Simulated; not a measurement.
**FH2O3Ta: a spread of methods and bases**

Aim: run FH2O3Ta under a spread of inputs, and see what each costs and gives.

Computed with an electronic-structure code, Gaussian basis. Level: the settings change from run to run.

### 1 The relaxed structure

The geometry comes from an earlier relaxation with PBE0-D4 in a triple-zeta def2 set; it is a stationary point, not always the lowest conformer. Ta takes a core potential in def2 sets; no spin-orbit term is included.

SMILES `[O]=[Ta]([OH])([OH])[F]`, 7 atoms, charge 0, spin multiplicity 1.

Atoms are counted from 1 here; the program's logs count them from 0.

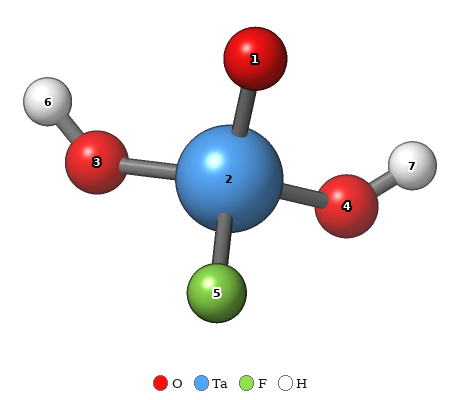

The geometry (oxygen red, tantalum blue, fluorine green, hydrogen white); atoms are numbered from 1 in the order of the file.

### 2 HSE06/def2-mTZVP

Options: coordinates scaled by 0.92, a grid of angular degree 23, D3(BJ) with three-body dispersion, relativity set to none.

Contents of in.yaml:

```yaml
crystal:
  periodic: [false, false, false]
  atoms:
    - {symbol: O, position_ang: [-1.278777, -1.055103, 0.071548]}
    - {symbol: Ta, position_ang: [-0.264901, 0.154369, 0.147454]}
    - {symbol: O, position_ang: [1.127016, -0.342193, 1.078842]}
    - {symbol: O, position_ang: [0.234629, 0.566134, -1.475023]}
    - {symbol: F, position_ang: [-1.057865, 1.498874, 0.902737]}
    - {symbol: H, position_ang: [1.300139, -1.106024, 1.482222]}
    - {symbol: H, position_ang: [-0.004028, 0.221384, -2.249824]}
basis:
  gaussian: {orbitals: def2-mTZVP, final_grid: {core_spheres: 8, valence_spheres: 7, degree: 23}}
hamiltonian: {xc: {name: HSE06}, dispersion: d3bjatm, pseudopotentials: {relativity: none}}
```

Run with:

```bash
$ dft run in.yaml --threads 4 --pin off --events-out ev --progress --plain --max-ram 10444MiB
```

The program printed:

```text
Functional definition: HSE06
  name "HSE06"
  cite "Heyd, Scuseria & Ernzerhof, J. Chem. Phys. 118, 8207 (2003) doi:10.1063/1.1564060"
  cite "Krukau, Vydrov, Izmaylov & Scuseria, J. Chem. Phys. 125, 224106 (2006) doi:10.1063/1.2404663"
  cite "Heyd & Scuseria, J. Chem. Phys. 120, 7274 (2004) doi:10.1063/1.1668634"
  cite "Ernzerhof & Perdew, J. Chem. Phys. 109, 3313 (1998) doi:10.1063/1.476928"
  cite "Perdew, Burke & Ernzerhof, Phys. Rev. Lett. 77, 3865 (1996) doi:10.1103/PhysRevLett.77.3865"
  parent pbe
  parameter a = 0.25
  parameter omega = 0.11/bohr
  # The whole range is PBE's own exchange, as in plane waves. The composition of these papers is wPBEh.
  exchange = pbe_x - a*pbe_x_sr(omega) + a*exact_x_sr(omega)
  correlation = pbe_c
1098 factors; their error is unknown
113 factors; integrals over basis functions are off by at most 2.7e-7 eV
mean field evaluation 1: about -10422.9952 eV, gradient 1.1e2 eV
mean field evaluation 2: about -10365.0035 eV, gradient 2.1e2 eV
mean field evaluation 4: about -10439.0017 eV, gradient 1.7e1 eV
mean field evaluation 8: about -10439.4457 eV, gradient 5.5e-2 eV
mean field evaluation 16: about -10439.4894 eV, gradient 5.2e-5 eV
mean field -10439.48939989 eV, -383.6441593060 hartree, gradient 5.2e-5 eV, S^2 0.000000; 0 other end points of the search recorded, 0 dependent functions left out
reference -10439.48943924 eV, -383.6441607518 hartree; 24, 24 occupied and 109, 109 virtual orbitals, 1098 factors
Total energy: -10439.57895694 eV, -383.6474504666 hartree
```

It took 1 s on 4 threads of Arm Neoverse V1, shared host.

### 3 HSE06/def2-TZVPP

Options: charge +1, multiplicity 2.

Contents of in.yaml:

```yaml
crystal:
  periodic: [false, false, false]
  atoms:
    - {symbol: O, position_ang: [-1.389975, -1.146852, 0.077769]}
    - {symbol: Ta, position_ang: [-0.287936, 0.167792, 0.160276]}
    - {symbol: O, position_ang: [1.225017, -0.371949, 1.172654]}
    - {symbol: O, position_ang: [0.255031, 0.615363, -1.603286]}
    - {symbol: F, position_ang: [-1.149854, 1.629211, 0.981236]}
    - {symbol: H, position_ang: [1.413194, -1.202200, 1.611111]}
    - {symbol: H, position_ang: [-0.004378, 0.240635, -2.445460]}
basis:
  gaussian: {orbitals: def2-TZVPP}
total_charge: 1
magnetization: {spin_polarized: true, initial_magnetization: 1}
hamiltonian: {xc: {name: HSE06}}
output: {forces: true}
```

The command is unchanged.

The program printed:

```text
Functional definition: HSE06
  name "HSE06"
  cite "Heyd, Scuseria & Ernzerhof, J. Chem. Phys. 118, 8207 (2003) doi:10.1063/1.1564060"
  cite "Krukau, Vydrov, Izmaylov & Scuseria, J. Chem. Phys. 125, 224106 (2006) doi:10.1063/1.2404663"
  cite "Heyd & Scuseria, J. Chem. Phys. 120, 7274 (2004) doi:10.1063/1.1668634"
  cite "Ernzerhof & Perdew, J. Chem. Phys. 109, 3313 (1998) doi:10.1063/1.476928"
  cite "Perdew, Burke & Ernzerhof, Phys. Rev. Lett. 77, 3865 (1996) doi:10.1103/PhysRevLett.77.3865"
  parent pbe
  parameter a = 0.25
  parameter omega = 0.11/bohr
  # The whole range is PBE's own exchange, as in plane waves. The composition of these papers is wPBEh.
  exchange = pbe_x - a*pbe_x_sr(omega) + a*exact_x_sr(omega)
  correlation = pbe_c
1135 factors; their error is unknown
93 factors; integrals over basis functions are off by at most 2.8e-7 eV
mean field evaluation 1: about -10409.2739 eV, gradient 8.6e1 eV
mean field evaluation 2: about -10253.8480 eV, gradient 2.1e2 eV
mean field evaluation 4: about -10420.3338 eV, gradient 5.4e1 eV
mean field evaluation 8: about -10432.0858 eV, gradient 1.4e0 eV
mean field evaluation 16: about -10432.1306 eV, gradient 5.2e-2 eV
mean field evaluation 32: about -10432.1317 eV, gradient 1.5e-4 eV
mean field evaluation 64: about -10431.8837 eV, gradient 6.0e0 eV
mean field evaluation 96: about -10431.8923 eV, gradient 7.6e0 eV
mean field -10432.13165908 eV, -383.3737673185 hartree, gradient 1.8e-7 eV, S^2 0.756647; 9 other end points of the search recorded, 0 dependent functions left out
the calculation of the forces begins
reference -10432.13170253 eV, -383.3737689150 hartree; 24, 23 occupied and 184, 185 virtual orbitals, 1135 factors
Total energy: -10432.13170253 eV, -383.3737689150 hartree
Atom 0 at    -1.389975    -1.146852     0.077769 Å, force    -4.720346    -5.450772    -0.289275 eV/Å
Atom 1 at    -0.287936     0.167792     0.160276 Å, force     5.889539     7.095657     0.465596 eV/Å
Atom 2 at     1.225017    -0.371949     1.172654 Å, force    -1.727908     0.625486    -1.161427 eV/Å
Atom 3 at     0.255031     0.615363    -1.603286 Å, force    -0.615353    -0.506938     2.022617 eV/Å
Atom 4 at    -1.149854     1.629211     0.981236 Å, force     0.736159    -1.470371    -0.780214 eV/Å
Atom 5 at     1.413194    -1.202200     1.611111 Å, force     0.342992    -0.272752     0.226225 eV/Å
Atom 6 at    -0.004378     0.240635    -2.445460 Å, force     0.094916    -0.020309    -0.483522 eV/Å
Dipole moment:     0.054206    -0.602367    -0.233166 e Å
```

Wall time 35 s (4 threads of Arm Neoverse V1, shared host); peak memory 0.88 GiB.

Largest force 9.233 eV/Å, ⟨S²⟩ 0.757.

### 4 wB97/def2-SVP

This run has the search for lower states set to full.

Edit in.yaml of step 3 so:

```diff
@@ -11,6 +11,5 @@
 basis:
-  gaussian: {orbitals: def2-TZVPP}
-total_charge: 1
-magnetization: {spin_polarized: true, initial_magnetization: 1}
-hamiltonian: {xc: {name: HSE06}}
+  gaussian: {orbitals: def2-SVP}
+hamiltonian: {xc: {name: wB97}}
+scf: {lower_state_search: full}
 output: {forces: true}
```

The command is unchanged.

The program printed:

```text
Functional definition: wB97
  name "wB97"
  cite "Chai & Head-Gordon, J. Chem. Phys. 128, 084106 (2008) doi:10.1063/1.2834918"
  cite "Becke, J. Chem. Phys. 107, 8554 (1997) doi:10.1063/1.475007"
  parameter omega = 0.4/bohr
  parameter cx1 = 1.13116
  parameter cx2 = -2.74915
  parameter cx3 = 12.0900
  parameter cx4 = -5.71642
  parameter css1 = -2.55352
  parameter css2 = 11.8926
  parameter css3 = -26.9452
  parameter css4 = 17.0927
  parameter cos1 = 3.99051
  parameter cos2 = -17.0066
  parameter cos3 = 1.07292
  parameter cos4 = 8.88211
  # The coefficients of nought are those of the uniform gas.
  exchange = spin_sum(e_x_unif_sr(omega)*poly(b97_u_x, 1, cx1, cx2, cx3, cx4)) + exact_x_lr(omega)
  correlation = spin_sum(e_c_pw_same_spin*poly(b97_u_same, 1, css1, css2, css3, css4))
      + integral(e_c_pw_opposite_spin*poly(b97_u_opposite, 1, cos1, cos2, cos3, cos4))
997 factors; their error is unknown
291 factors; integrals over basis functions are off by at most 2.0e-5 eV
mean field evaluation 1: about -10425.4047 eV, gradient 9.0e1 eV
mean field evaluation 2: about -10390.3311 eV, gradient 1.7e2 eV
mean field evaluation 4: about -10440.3996 eV, gradient 9.7e0 eV
mean field evaluation 8: about -10440.4929 eV, gradient 2.9e-1 eV
mean field evaluation 16: about -10440.4930 eV, gradient 2.4e-5 eV
mean field evaluation 32: about -10440.5397 eV, gradient 5.9e-2 eV
mean field -10440.49300235 eV, -383.6810410161 hartree, gradient 2.5e-5 eV, S^2 0.000000; 2 other end points of the search recorded, 0 dependent functions left out
the calculation of the forces begins
reference -10440.49298538 eV, -383.6810403924 hartree; 24, 24 occupied and 74, 74 virtual orbitals, 997 factors
Total energy: -10440.49298538 eV, -383.6810403924 hartree
Atom 0 at    -1.389975    -1.146852     0.077769 Å, force     0.129744     0.114243    -0.004693 eV/Å
Atom 1 at    -0.287936     0.167792     0.160276 Å, force    -0.176978    -0.156234     0.006121 eV/Å
Atom 2 at     1.225017    -0.371949     1.172654 Å, force     0.018954     0.023077     0.000672 eV/Å
Atom 3 at     0.255031     0.615363    -1.603286 Å, force     0.019400     0.022570     0.002330 eV/Å
Atom 4 at    -1.149854     1.629211     0.981236 Å, force    -0.162651     0.236601     0.140988 eV/Å
Atom 5 at     1.413194    -1.202200     1.611111 Å, force     0.173294    -0.209207     0.177808 eV/Å
Atom 6 at    -0.004378     0.240635    -2.445460 Å, force    -0.001764    -0.031048    -0.323226 eV/Å
Dipole moment:     0.392636    -0.175981    -0.199784 e Å
```

Wall time 5.5 s (4 threads of Arm Neoverse V1, shared host); peak memory 0.26 GiB.

Largest force 0.325 eV/Å, dipole 2.28 D.

### 5 wB97X-V/def2-SVP

This run has coordinates scaled by 1.25.

Contents of in.yaml:

```yaml
crystal:
  periodic: [false, false, false]
  atoms:
    - {symbol: O, position_ang: [-1.737469, -1.433565, 0.097211]}
    - {symbol: Ta, position_ang: [-0.359920, 0.209741, 0.200345]}
    - {symbol: O, position_ang: [1.531271, -0.464936, 1.465818]}
    - {symbol: O, position_ang: [0.318789, 0.769204, -2.004107]}
    - {symbol: F, position_ang: [-1.437317, 2.036513, 1.226545]}
    - {symbol: H, position_ang: [1.766493, -1.502750, 2.013888]}
    - {symbol: H, position_ang: [-0.005472, 0.300793, -3.056826]}
basis:
  gaussian: {orbitals: def2-SVP}
hamiltonian: {xc: {name: wB97X-V}}
output: {forces: true}
```

Same command.

The program printed:

```text
Functional definition: wB97X-V
  name "wB97X-V"
  cite "Mardirossian & Head-Gordon, Phys. Chem. Chem. Phys. 16, 9904 (2014) doi:10.1039/C3CP54374A"
  cite "Becke, J. Chem. Phys. 107, 8554 (1997) doi:10.1063/1.475007"
  cite "Vydrov & Van Voorhis, J. Chem. Phys. 133, 244103 (2010) doi:10.1063/1.3521275"
  parameter omega = 0.3/bohr
  parameter cx = 0.167
  parameter cx1 = 0.603
  parameter cx2 = 1.194
  parameter css0 = 0.556
  parameter css1 = -0.257
  parameter cos0 = 1.219
  parameter cos1 = -1.850
  parameter b = 6.0
  parameter c = 0.01
  exchange = spin_sum(e_x_unif_sr(omega)*poly(b97_u_x, 1 - cx, cx1, cx2)) + cx*exact_x_sr(omega) + exact_x_lr(omega)
  correlation = spin_sum(e_c_pw_same_spin*poly(b97_u_same, css0, css1))
      + integral(e_c_pw_opposite_spin*poly(b97_u_opposite, cos0, cos1)) + vv10(b, c)
931 factors; integrals over basis functions are off by at most 7.6e-4 eV
208 factors; integrals over basis functions are off by at most 3.9e-5 eV
mean field evaluation 1: about -10398.5711 eV, gradient 1.1e2 eV
mean field evaluation 2: about -10051.7848 eV, gradient 3.3e2 eV
mean field evaluation 4: about -10423.7061 eV, gradient 4.2e1 eV
mean field evaluation 8: about -10426.9168 eV, gradient 2.8e0 eV
mean field evaluation 16: about -10427.0234 eV, gradient 6.9e-3 eV
mean field -10427.02338554 eV, -383.1860417283 hartree, gradient 6.3e-5 eV, S^2 0.000000; 0 other end points of the search recorded, 0 dependent functions left out
the calculation of the forces begins
reference -10427.02338243 eV, -383.1860416141 hartree; 24, 24 occupied and 74, 74 virtual orbitals, 931 factors
Total energy: -10427.02338243 eV, -383.1860416141 hartree
Atom 0 at    -1.737469    -1.433565     0.097211 Å, force     6.755317     8.094311     0.518471 eV/Å
Atom 1 at    -0.359920     0.209741     0.200345 Å, force    -3.318886    -4.540604    -0.455279 eV/Å
Atom 2 at     1.531271    -0.464936     1.465818 Å, force    -2.971472    -2.844168    -0.405700 eV/Å
Atom 3 at     0.318789     0.769204    -2.004107 Å, force    -2.729972    -3.090334     0.286995 eV/Å
Atom 4 at    -1.437317     2.036513     1.226545 Å, force     2.695561    -4.453858    -2.526005 eV/Å
Atom 5 at     1.766493    -1.502750     2.013888 Å, force    -1.674274     4.902196    -2.883788 eV/Å
Atom 6 at    -0.005472     0.300793    -3.056826 Å, force     1.243725     1.932457     5.465306 eV/Å
Dipole moment:     0.452859    -0.326596    -0.274400 e Å
```

It took 6 s on 4 threads of Arm Neoverse V1, shared host; peak memory 0.28 GiB.

Largest force 10.556 eV/Å, dipole 2.99 D.

[end of part 1 of 2]
